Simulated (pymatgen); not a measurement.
# Mo₂C with part of its Mo replaced by Cr

Mo₂C, orthorhombic, space group Pbcn (No. 60); a = 4.735 Å, b = 6.025 Å and c = 5.210 Å. Kinematic patterns for neutrons of 2.41 Å, with 50 % of the Mo atoms replaced at random by Cr. Each pattern is scaled to its strongest line.

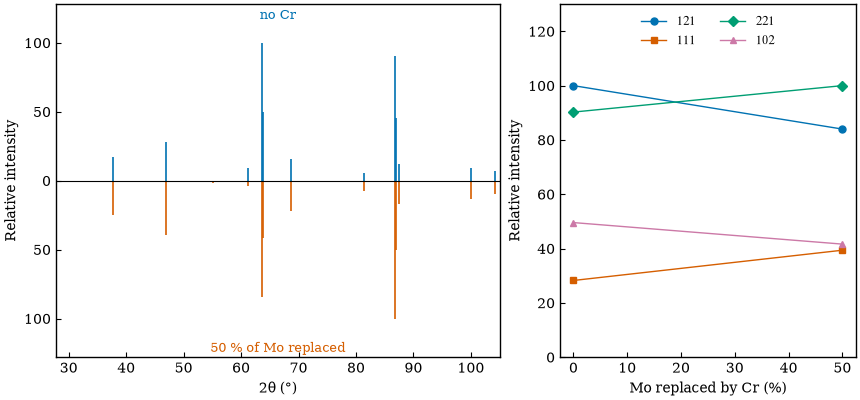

(121) at 63.67° changes most, from 100 % of the strongest line to 84 %. For neutrons Mo has a scattering length of 6.7 fm and Cr one of 3.6 fm, so the site's average goes to 5.2 fm. The cell was kept fixed, so the lines stay where they are; in a real solid solution the lattice constants would change too and shift them.

Unless a measurement is named, the values are calculated.

What the underlying runs cost (pymatgen, neutron powder pattern, Mo2C): 2 runs, 1.5 s each, on 1 thread of Arm Neoverse V1, shared host.
